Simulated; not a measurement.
Geometry relaxation of Mg27NO26 (charge −1) (part 1 of 4)

System: Mg27NO26 (defect cell, 54 atoms in the cell, total charge −1).
Method: DFT, PBE, plane-wave PAW, default files, scalar-relativistic, frozen cores, no spin polarisation.

The structure derives from an entry of the Crystallography Open Database. It belongs to a series of runs on one base structure; here: N on a O site, charge -1, ions relaxed.

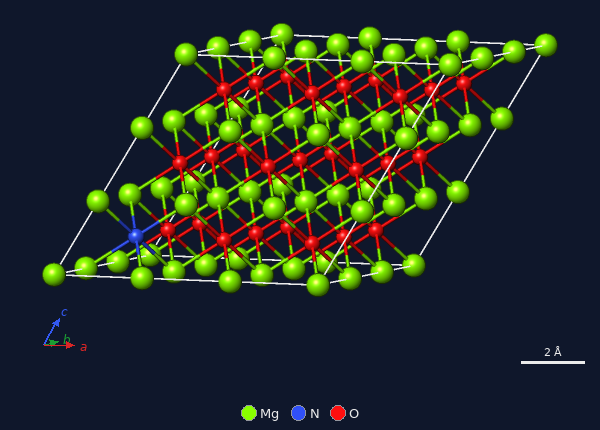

Figure 1. The structure as given in the input (ball-and-stick view of the cell of the calculation, seen at an oblique angle). Near neighbours in the crystal (not all of them lie inside the picture): Mg has 6 O at 2.02 Å; Mg has 1 N at 2.02 Å and 5 O at 2.02 Å; N has 6 Mg at 2.02 Å; O has 6 Mg at 2.02 Å.

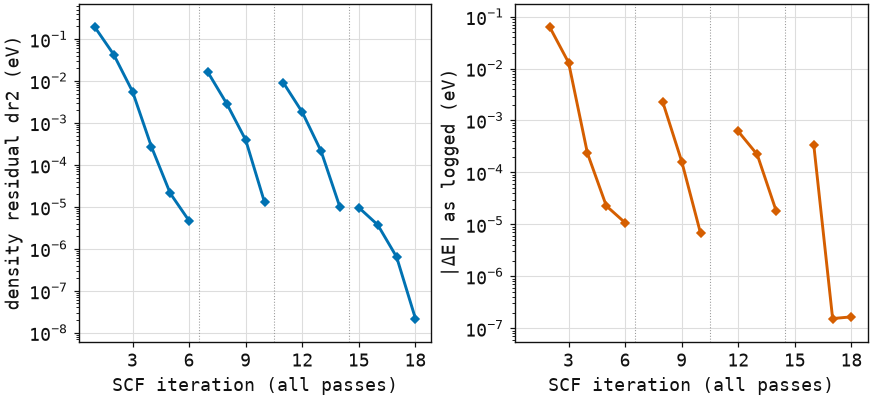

Figure 2. Convergence of the self-consistent field: density residual dr2 and size of the energy change against the SCF iteration. The dotted lines part the SCF passes of the relaxation: geometry steps, rejected trials and re-solves on a re-selected basis. The passes take 6, 4, 4 and 4 iterations.

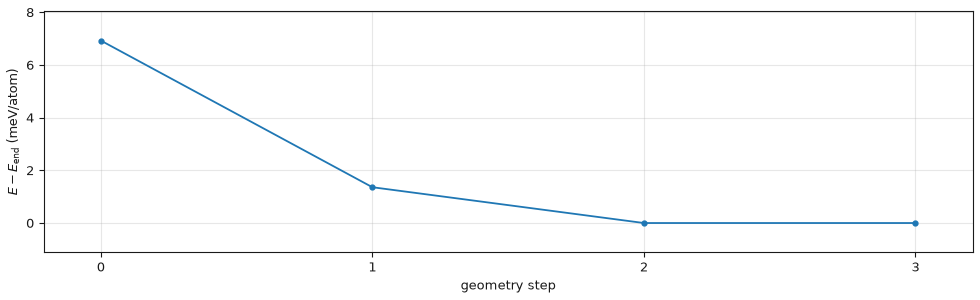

Figure 3. Progress of the relaxation, step by step (the first geometry is step 0 here and step 1 in the log).

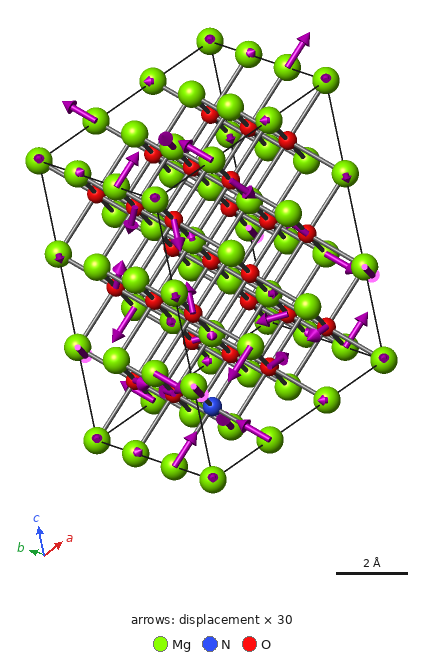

Figure 4. The starting structure with the displacements as pink arrows, magnified 30 times (ball-and-stick view of the cell of the calculation, seen slightly off an axis). The largest moves, 0.040 Å, are those of Mg2, Mg4, Mg5, Mg10, Mg11 and Mg13. By element the largest moves are Mg 0.040 Å, O 0.033 Å. N stays in place. The cell stays as it was. Distances before and after: Mg10–N28 2.018 → 1.978 Å, Mg10–O45 2.019 → 2.058 Å, Mg10–O30 2.018 → 2.043 Å, Mg12–O29 2.019 → 1.995 Å. Among the angles that change: Mg10–O43–Mg11 90.0° → 86.5°, O30–Mg10–O43 180.0° → 176.5°, Mg10–O43–Mg26 180.0° → 177.6°. The energy falls by 6.9 meV per atom in 3 geometry steps. Largest force component: 1.3 eV/Å at the start, 0.0083 eV/Å at the end. (Atoms are counted from 1 in the order of the input.)

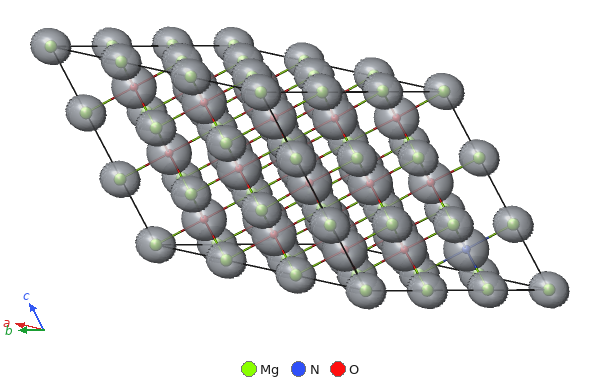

Figure 5. Isosurface of the valence charge density (pseudo) at 0.8 e/Å³ (grey), seen at an oblique angle. Sticks mark near contacts. The outline is the calculation cell. At this value the density breaks into separate islands; it holds about 80 % of the electrons treated as valence (semicore included). It is pinched off along the Mg–N (1.98 Å), Mg–O (1.99 Å) and Mg–O (2.04 Å) contacts. On the grid the lowest density along these lines, outside the cores, is 0.44 e/Å³ (Mg–N, 1.98 Å), 0.36 e/Å³ (Mg–O, 1.99 Å) and 0.32 e/Å³ (Mg–O, 2.04 Å). Core electrons are frozen (PAW), so the fields are smoothed inside the atomic spheres.

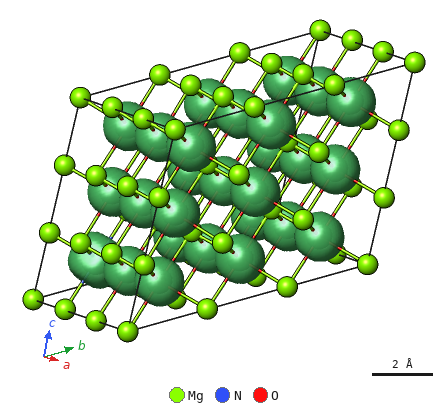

Figure 6. Isosurface of the electron localisation function at 0.75 (green), seen slightly off an axis. Core shells and regions of very low density are left out. Sticks mark near contacts. The outline is the calculation cell. Profiles from the grid: Mg–N (1.98 Å): the ELF is about 0.45 at the midpoint. Mg–O (1.99 Å): the ELF is about 0.30 at the midpoint.

The input that produced these results follows, with the program's output.

### Input
```yaml
crystal:
  lattice:
    - [0.0, 6.0555, 6.0555]
    - [6.0555, 0.0, 6.0555]
    - [6.0555, 6.0555, 0.0]
  atoms:
    - { symbol: Mg, position: [0.0, 0.0, 0.0] }
    - { symbol: Mg, position: [0.0, 0.0, 0.3333333333] }
    - { symbol: Mg, position: [0.0, 0.0, 0.6666666667] }
    - { symbol: Mg, position: [0.0, 0.3333333333, 0.0] }
    - { symbol: Mg, position: [0.0, 0.3333333333, 0.3333333333] }
    - { symbol: Mg, position: [0.0, 0.3333333333, 0.6666666667] }
    - { symbol: Mg, position: [0.0, 0.6666666667, 0.0] }
    - { symbol: Mg, position: [0.0, 0.6666666667, 0.3333333333] }
    - { symbol: Mg, position: [0.0, 0.6666666667, 0.6666666667] }
    - { symbol: Mg, position: [0.3333333333, 0.0, 0.0] }
    - { symbol: Mg, position: [0.3333333333, 0.0, 0.3333333333] }
    - { symbol: Mg, position: [0.3333333333, 0.0, 0.6666666667] }
    - { symbol: Mg, position: [0.3333333333, 0.3333333333, 0.0] }
    - { symbol: Mg, position: [0.3333333333, 0.3333333333, 0.3333333333] }
    - { symbol: Mg, position: [0.3333333333, 0.3333333333, 0.6666666667] }
    - { symbol: Mg, position: [0.3333333333, 0.6666666667, 0.0] }
    - { symbol: Mg, position: [0.3333333333, 0.6666666667, 0.3333333333] }
    - { symbol: Mg, position: [0.3333333333, 0.6666666667, 0.6666666667] }
    - { symbol: Mg, position: [0.6666666667, 0.0, 0.0] }
    - { symbol: Mg, position: [0.6666666667, 0.0, 0.3333333333] }
    - { symbol: Mg, position: [0.6666666667, 0.0, 0.6666666667] }
    - { symbol: Mg, position: [0.6666666667, 0.3333333333, 0.0] }
    - { symbol: Mg, position: [0.6666666667, 0.3333333333, 0.3333333333] }
    - { symbol: Mg, position: [0.6666666667, 0.3333333333, 0.6666666667] }
    - { symbol: Mg, position: [0.6666666667, 0.6666666667, 0.0] }
    - { symbol: Mg, position: [0.6666666667, 0.6666666667, 0.3333333333] }
    - { symbol: Mg, position: [0.6666666667, 0.6666666667, 0.6666666667] }
    - { symbol: "N", position: [0.1666666667, 0.1666666667, 0.1666666667] }
    - { symbol: O, position: [0.1666666667, 0.1666666667, 0.5] }
    - { symbol: O, position: [0.1666666667, 0.1666666667, 0.8333333333] }
    - { symbol: O, position: [0.1666666667, 0.5, 0.1666666667] }
    - { symbol: O, position: [0.1666666667, 0.5, 0.5] }
    - { symbol: O, position: [0.1666666667, 0.5, 0.8333333333] }
    - { symbol: O, position: [0.1666666667, 0.8333333333, 0.1666666667] }
    - { symbol: O, position: [0.1666666667, 0.8333333333, 0.5] }
    - { symbol: O, position: [0.1666666667, 0.8333333333, 0.8333333333] }
    - { symbol: O, position: [0.5, 0.1666666667, 0.1666666667] }
    - { symbol: O, position: [0.5, 0.1666666667, 0.5] }
    - { symbol: O, position: [0.5, 0.1666666667, 0.8333333333] }
    - { symbol: O, position: [0.5, 0.5, 0.1666666667] }
    - { symbol: O, position: [0.5, 0.5, 0.5] }
    - { symbol: O, position: [0.5, 0.5, 0.8333333333] }
    - { symbol: O, position: [0.5, 0.8333333333, 0.1666666667] }
    - { symbol: O, position: [0.5, 0.8333333333, 0.5] }
    - { symbol: O, position: [0.5, 0.8333333333, 0.8333333333] }
    - { symbol: O, position: [0.8333333333, 0.1666666667, 0.1666666667] }
    - { symbol: O, position: [0.8333333333, 0.1666666667, 0.5] }
    - { symbol: O, position: [0.8333333333, 0.1666666667, 0.8333333333] }
    - { symbol: O, position: [0.8333333333, 0.5, 0.1666666667] }
    - { symbol: O, position: [0.8333333333, 0.5, 0.5] }
    - { symbol: O, position: [0.8333333333, 0.5, 0.8333333333] }
    - { symbol: O, position: [0.8333333333, 0.8333333333, 0.1666666667] }
    - { symbol: O, position: [0.8333333333, 0.8333333333, 0.5] }
    - { symbol: O, position: [0.8333333333, 0.8333333333, 0.8333333333] }
total_charge: -1
kpoints:
  mp_grid: { grid: [3, 3, 3] }
scf:
  occupations: { method: fermi_dirac, width: 0.01 }
hamiltonian:
  xc: pbe
  pseudopotentials: { kind: paw, frozen_core: stored }
output:
  forces: true
  stress: true
  populations: true
  efg:
    quadrupole_moments_barn: { Mg: 0.1994, "N": 0.02044, O: -0.02558 }
  write_density: true
  write_potential: true
  elf: true
  volumetric_format: npy
relax:
  f_tol: 0.02
  max_steps: 50
```

Launched with:
```bash
dft run input.yaml --threads 4 --pin off --max-ram 8192MiB --backend cpu --events-out ev --progress --plain --runs-dir out
```

### Output
```
Warning: output.stress: scf.convergence.dr2_threshold = 1e-7 eV (the SCF's general default) is looser than the 5.4e-9 eV advised for a printed stress (1e-10 eV for each atom of the cell: 54). What an SCF threshold leaves in a stress goes as its square root, and in the free energy as the threshold itself, and one threshold admits the most on a small cell: of the crystals measured, under no hybrid functional and no lock of the moments, on runs that ended without the residual-converged pass, on stresses that held no estimate of that error, the worst erred by over 100 MPa in a component at 1e-7 eV an atom and by under 5 at 1e-10. Every solve of this run answers to scf.convergence.dr2_threshold, and the tensor of one is reported: a single SCF on the reported geometry and on this run's grids (its basis.xc_grid and basis.ecutrho_ratio typed), with scf.convergence.dr2_threshold at 5.4e-9 eV or tighter, prints it and tightens no other solve. Else set scf.convergence.dr2_threshold to 5.4e-9 eV or tighter. The threshold is an SCF's pass mark: one that does not reach it within its budget of iterations ends unconverged, or closes short of it on a stop that the run arms, and scf.convergence.dr2_threshold's page says what that costs each kind of run
Engine: dft, x86_64-unknown-linux-gnu
Pseudopotentials: kind: paw
Pseudopotential: Mg, paw, valence charge 10, recommended cutoff 420 eV (normal), Mg.paw
Pseudopotential: N, paw, valence charge 5, recommended cutoff 420 eV (normal), N.paw
Pseudopotential: O, paw, valence charge 6, recommended cutoff 420 eV (normal), O.paw
Functional definition: PBE
  parameter kappa = 0.804
  parameter beta = 0.06672455060314922
  exchange = pbe_x(kappa = kappa, mu = beta*pi^2/3)
  correlation = pbe_c(beta = beta)
Crystal: 54 atoms, lattice volume = 444.099 Å³
Basis set: ecut = 420 eV, 8657 PW (Γ), exchange–correlation on 120×120×120 points (8 copies of the dense FFT grid, shifted against one another)
Bands: 270, of which v1, the nominal top of the filled ones, is band 216 counted from 1 (215 counted from 0)
Symmetry: 48 space group operations
Space group: Fm-3m (ITA 225), of the structure as read, at distance tolerance 7.6e-5 Å
k-points: 4 of 27
Non-local potential: Mg, projectors of the file, l = 0: 3, l = 1: 2, l = 2: 1
Non-local potential: N, projectors of the file, l = 0: 2, l = 1: 2, l = 2: 1
Non-local potential: O, projectors of the file, l = 0: 2, l = 1: 2, l = 2: 1
PAW form: soft (Blöchl's): semilocal exchange-correlation on the pseudo side does not see the compensation charge
PAW one-centre angular grid: Mg, 110 points (default); XC on 64 Gauss nodes
PAW one-centre angular grid: N, 110 points (default); XC on 64 Gauss nodes
PAW one-centre angular grid: O, 110 points (default); XC on 64 Gauss nodes
Initial density: superposition of atomic densities (neutral atoms scaled as one to the charged cell's electrons: chi_scale 0, normalization atom), corrected by the library's trained network
Initial wavefunctions: pseudopotential atomic-orbital guess
Functional: x = pbe(κ = 0.804, μ = 0.2195149727645171), c = pbe(β = 0.06672455060314922)
SCF iter   1: F=—  HF=-67136.350182 eV  |F-HF|=—  |Δ(HF+E_count)|=         —  Δρ=7.85e-3  dr2=1.92e-1  ethr=1.77e-3  ⟨swp⟩=6.0  Hψ=4590  notcnv=0  defer=31
preconditioner: auto → Resta (q_TF=auto, 2.716 Å⁻¹)  ε∞=3.3  [insulator: Δε(μ)=3.909 eV  Ē_g=17.127 eV  σ=0.010 eV  W_gap=1.00  n_scr=168 (ndim 8)  ℏωp=25.9 eV  f_vac=0.000  D(μ)=0.00/eV (n_scr^D=0)  ε∞_Penn≈3.3]
SCF iter   2: F=—  HF=-67136.287464 eV  |F-HF|=—  |Δ(HF+E_count)|=   6.27e-2  Δρ=3.55e-3  dr2=4.27e-2  ethr=4.44e-5  ⟨swp⟩=2.0  Hψ=1603  notcnv=0  defer=185
SCF iter   3: F=—  HF=-67136.274422 eV  |F-HF|=—  |Δ(HF+E_count)|=   1.30e-2  Δρ=1.06e-3  dr2=5.59e-3  ethr=9.88e-6  ⟨swp⟩=3.2  Hψ=1687  notcnv=0  defer=185
SCF iter   4: F=—  HF=-67136.274189 eV  |F-HF|=—  |Δ(HF+E_count)|=   2.33e-4  Δρ=2.80e-4  dr2=2.72e-4  ethr=1.29e-6  ⟨swp⟩=2.0  Hψ=1254  notcnv=0  defer=185
SCF iter   5: F=—  HF=-67136.274211 eV  |F-HF|=—  |Δ(HF+E_count)|=   2.26e-5  Δρ=9.62e-5  dr2=2.10e-5  ethr=6.29e-8  ⟨swp⟩=2.0  Hψ=1223  notcnv=0  defer=185
SCF iter   6: F=-67136.274219 eV  HF=-67136.274222 eV  |F-HF|=3.39e-6  |Δ(HF+E_count)|=   1.07e-5  Δρ=3.71e-5  dr2=4.64e-6  ethr=2.31e-9  ⟨swp⟩=9.0  Hψ=8104  notcnv=0
SCF 1 converged in 6 iterations: F = -67136.274219 eV  dr2 = 4.64e-6
  greatest PAW one-centre occupation: 1.000 electrons in one spin orbital (limit 2), on the Mg atom at site 12 (counted from 0), in its partial waves of l = 0
relax step   1: F+E_penalty+E_count = -67136.27421867 eV  Δ(F+E_penalty+E_count) = +0.000e0 eV  max|allowed force component| = 1.349e0 eV/Å  Δτ_max = 0.0000 Å  (6 SCF iters, dr2 threshold 1.00e-5 eV, accepted)
Initial density: handed on by an earlier stage of this run
Initial wavefunctions: those handed on with the density
iter 1 solved again at ethr=3.62e-6 eV; its pass at ethr=3.10e-3 eV (dr2=1.56e-2 eV) is discarded
SCF iter   1: F=—  HF=-67136.577236 eV  |F-HF|=—  |Δ(HF+E_count)|=         —  Δρ=2.44e-3  dr2=1.60e-2  ethr=3.62e-6  ⟨swp⟩=2.0  Hψ=3201  notcnv=0  defer=185
preconditioner: auto → Resta (q_TF=auto, 2.716 Å⁻¹)  ε∞=3.3  [insulator: Δε(μ)=4.174 eV  Ē_g=17.136 eV  σ=0.010 eV  W_gap=1.00  n_scr=168 (ndim 8)  ℏωp=25.9 eV  f_vac=0.000  D(μ)=0.00/eV (n_scr^D=0)  ε∞_Penn≈3.3]
SCF iter   2: F=—  HF=-67136.575014 eV  |F-HF|=—  |Δ(HF+E_count)|=   2.22e-3  Δρ=1.13e-3  dr2=2.85e-3  ethr=3.62e-6  ⟨swp⟩=2.0  Hψ=1254  notcnv=0  defer=185
SCF iter   3: F=—  HF=-67136.574853 eV  |F-HF|=—  |Δ(HF+E_count)|=   1.61e-4  Δρ=3.78e-4  dr2=3.92e-4  ethr=6.60e-7  ⟨swp⟩=2.0  Hψ=1429  notcnv=0  defer=185
SCF iter   4: F=-67136.574844 eV  HF=-67136.574847 eV  |F-HF|=2.71e-6  |Δ(HF+E_count)|=   6.65e-6  Δρ=5.58e-5  dr2=1.28e-5  ethr=2.31e-8  ⟨swp⟩=8.5  Hψ=7505  notcnv=0
SCF 2 converged in 4 iterations: F = -67136.574844 eV  dr2 = 1.28e-5
  greatest PAW one-centre occupation: 1.000 electrons in one spin orbital (limit 2), on the Mg atom at site 23 (counted from 0), in its partial waves of l = 0
relax step   2: F+E_penalty+E_count = -67136.57484380 eV  Δ(F+E_penalty+E_count) = -3.006e-1 eV  max|allowed force component| = 5.857e-1 eV/Å  Δτ_max = 0.0239 Å  (4 SCF iters, dr2 threshold 1.00e-4 eV, accepted)
SCF iter   1: F=—  HF=-67136.649107 eV  |F-HF|=—  |Δ(HF+E_count)|=         —  Δρ=1.67e-3  dr2=9.02e-3  ethr=2.22e-5  ⟨swp⟩=5.8  Hψ=2223  notcnv=0  defer=185
preconditioner: auto → Resta (q_TF=auto, 2.716 Å⁻¹)  ε∞=3.3  [insulator: Δε(μ)=4.516 eV  Ē_g=17.141 eV  σ=0.010 eV  W_gap=1.00  n_scr=168 (ndim 8)  ℏωp=25.9 eV  f_vac=0.000  D(μ)=0.00/eV (n_scr^D=0)  ε∞_Penn≈3.3]
SCF iter   2: F=—  HF=-67136.648494 eV  |F-HF|=—  |Δ(HF+E_count)|=   6.13e-4  Δρ=7.87e-4  dr2=1.80e-3  ethr=2.09e-6  ⟨swp⟩=2.0  Hψ=1603  notcnv=0  defer=185
SCF iter   3: F=—  HF=-67136.648273 eV  |F-HF|=—  |Δ(HF+E_count)|=   2.21e-4  Δρ=2.51e-4  dr2=2.11e-4  ethr=4.17e-7  ⟨swp⟩=2.0  Hψ=1429  notcnv=0  defer=185
SCF iter   4: F=-67136.648252 eV  HF=-67136.648255 eV  |F-HF|=2.61e-6  |Δ(HF+E_count)|=   1.84e-5  Δρ=4.75e-5  dr2=9.72e-6  ethr=4.96e-9  ⟨swp⟩=8.0  Hψ=7251  notcnv=0
SCF 3 converged in 4 iterations: F = -67136.648252 eV  dr2 = 9.72e-6
  greatest PAW one-centre occupation: 1.000 electrons in one spin orbital (limit 2), on the Mg atom at site 25 (counted from 0), in its partial waves of l = 0
relax step   3: F+E_penalty+E_count = -67136.64825241 eV  Δ(F+E_penalty+E_count) = -7.341e-2 eV  max|allowed force component| = 8.863e-3 eV/Å  Δτ_max = 0.0162 Å  (4 SCF iters, dr2 threshold 2.14e-5 eV, accepted)
iter 1 solved again at ethr=2.22e-9 eV; its pass at ethr=3.10e-3 eV (dr2=9.58e-6 eV) is discarded
```

Run time: the run behind this (54 atoms in its input) took 14 s on 4 threads of AMD EPYC 9R45 (Zen 5), with a peak memory of 2.7 GiB. The host was shared, and the program was a development build.
